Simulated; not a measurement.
# S₂F (quartet): inputs that go wrong

3 inputs are run for S₂F (quartet) as typed; the log has to tell whether the result can be used and what must change.

Computed with an electronic-structure code, Gaussian basis. Level: the settings change from run to run.

32 further runs of the same task are left out: 16 that didn't finish, 16 set aside as unsound or not needed.

### Step 1. The system

The geometry is a PBE0/def2-TZVP stationary point (not a proven minimum).

3 atoms, charge 0, spin multiplicity 4.

Atoms are counted from 1 here; the program's logs count them from 0.

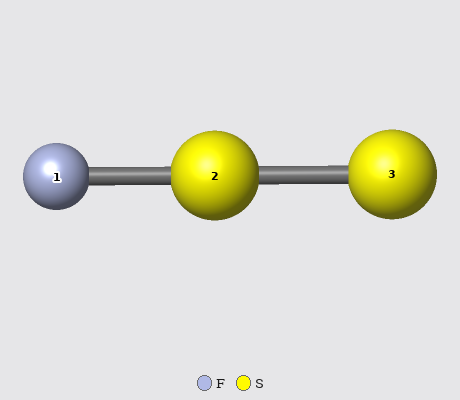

The geometry (fluorine light blue, sulfur yellow); atoms are numbered from 1 in the order of the file.

### Step 2. Try 1

Contents of in.yaml:

```yaml
crystal:
  periodic: [false, false, false]
  atoms:
    - {symbol: F, position_ang: [0.000000, 0.000000, 1.810100]}
    - {symbol: S, position_ang: [0.000000, 0.000000, 0.070000]}
    - {symbol: S, position_ang: [0.000000, 0.000000, -1.880100]}
basis:
  gaussian: {orbitals: cc-pVDZ}
magnetization: {spin_polarized: true, initial_magnetization: 11}
hamiltonian: {xc: hf}
accuracy: high
output: {orbitals: {seedname: orbitals}}
```

Command:

```bash
$ dft run in.yaml --threads 1 --pin off --events-out ev --progress --plain --max-ram 2393MiB
```

Standard output:

```text
Functional definition: HF
  name "HF"
  cite "Fock, Z. Phys. 61, 126 (1930) doi:10.1007/BF01340294"
  parent pbe
  exchange = exact_x
  correlation = 0
970 factors; integrals over basis functions are off by at most 3.8e-9 eV
mean field evaluation 1: about -24254.9740 eV, gradient 5.1e1 eV
mean field evaluation 2: about -24255.6880 eV, gradient 5.1e1 eV
mean field evaluation 4: about -24277.6545 eV, gradient 1.5e1 eV
mean field evaluation 8: about -24279.1326 eV, gradient 4.7e-1 eV
mean field evaluation 16: about -24279.1505 eV, gradient 3.0e-4 eV
mean field evaluation 32: about -24273.8694 eV, gradient 7.6e-1 eV
mean field evaluation 64: about -24278.7898 eV, gradient 1.3e0 eV
mean field evaluation 96: about -24278.0937 eV, gradient 5.7e-1 eV
mean field evaluation 128: about -24278.0032 eV, gradient 2.4e-1 eV
mean field evaluation 160: about -24278.1147 eV, gradient 7.2e-1 eV
mean field evaluation 192: about -24278.0388 eV, gradient 5.7e-1 eV
mean field evaluation 224: about -24268.8220 eV, gradient 1.6e1 eV
mean field evaluation 256: about -24254.9740 eV, gradient 5.1e1 eV
mean field evaluation 288: about -24269.8095 eV, gradient 2.1e1 eV
mean field evaluation 320: about -24278.0280 eV, gradient 5.3e-1 eV
mean field evaluation 352: about -24272.0537 eV, gradient 9.4e0 eV
mean field evaluation 384: about -24266.8958 eV, gradient 2.3e1 eV
mean field -24279.15050418 eV, -892.2423240293 hartree, gradient 2.6e-8 eV, S^2 35.757891; 5 other end points of the search recorded, 0 dependent functions left out
reference -24279.15050418 eV, -892.2423240293 hartree; 26, 15 occupied and 24, 35 virtual orbitals, 970 factors
Total energy: -24279.15050418 eV, -892.2423240293 hartree
```

Wall time 6 s (1 thread of Arm Neoverse V1, shared host).

Diagnosis: The run converged, which proves nothing about the input. Far too many unpaired electrons are asked for. Its energy belongs to the state of multiplicity 12, not to the quartet that was meant. Fix: set initial_magnetization to that of the wanted state.

### Step 3. Try 2

Contents of in.yaml:

```yaml
crystal:
  periodic: [false, false, false]
  atoms:
    - {symbol: F, position_ang: [0.000000, 0.000000, 1.810100]}
    - {symbol: S, position_ang: [0.000000, 0.000000, 0.070000]}
    - {symbol: S, position_ang: [0.000000, 0.000000, -1.880100]}
basis:
  gaussian: {orbitals: def2-SVP, fitting: {mean_field: def2-universal-jkfit}}
magnetization: {spin_polarized: false, initial_magnetization: 3}
hamiltonian: {xc: pbe}
correlation: {active_space: {window: {electrons: 5, orbitals: 5}}}
accuracy: high
scf: {lower_state_search: off}
```

Same command.

Standard output:

```text
Error: invalid value for `correlation.active_space`: it starts from restricted Hartree–Fock orbitals; set hamiltonian.xc: hf without magnetization.spin_polarized
```

Wall time 0.03 s (1 thread of Arm Neoverse V1, shared host).

Diagnosis: The run was refused. An active space is asked on a functional's orbitals. Fix: start from Hartree-Fock.

### Step 4. Try 3

Contents of in.yaml:

```yaml
crystal:
  periodic: [false, false, false]
  atoms:
    - {symbol: F, position_ang: [0.000000, 0.000000, 1.810100]}
    - {symbol: S, position_ang: [0.000000, 0.000000, 0.070000]}
    - {symbol: S, position_ang: [0.000000, 0.000000, -1.880100]}
basis:
  gaussian: {orbitals: "6-31G*"}
magnetization: {spin_polarized: false, initial_magnetization: 3}
hamiltonian: {xc: r2scan}
correlation: {active_space: {window: {electrons: 5, orbitals: 5}}}
scf: {lower_state_search: off}
```

Launched as before.

Standard output:

```text
Error: invalid value for `correlation.active_space`: it starts from restricted Hartree–Fock orbitals; set hamiltonian.xc: hf without magnetization.spin_polarized
```

Wall time 0.03 s (1 thread of Arm Neoverse V1, shared host).

What is wrong: The run was refused. An active space is asked on a functional's orbitals. Fix: start from Hartree-Fock.

### Step 5. How the runs ended

```csv
try,level,ended,cause,time
1,HF/cc-pVDZ,converged,far too many unpaired electrons are asked for,6 s
2,"CASSCF(5,5)/def2-SVP",refused,an active space is asked on a functional's orbitals,0.03 s
3,"CASSCF(5,5)/6-31G*",refused,an active space is asked on a functional's orbitals,0.03 s
```

1 converged, 2 refused. The input that converges on a wrong geometry or spin is the dangerous one: no error points at it, so geometry and ⟨S²⟩ have to be checked.
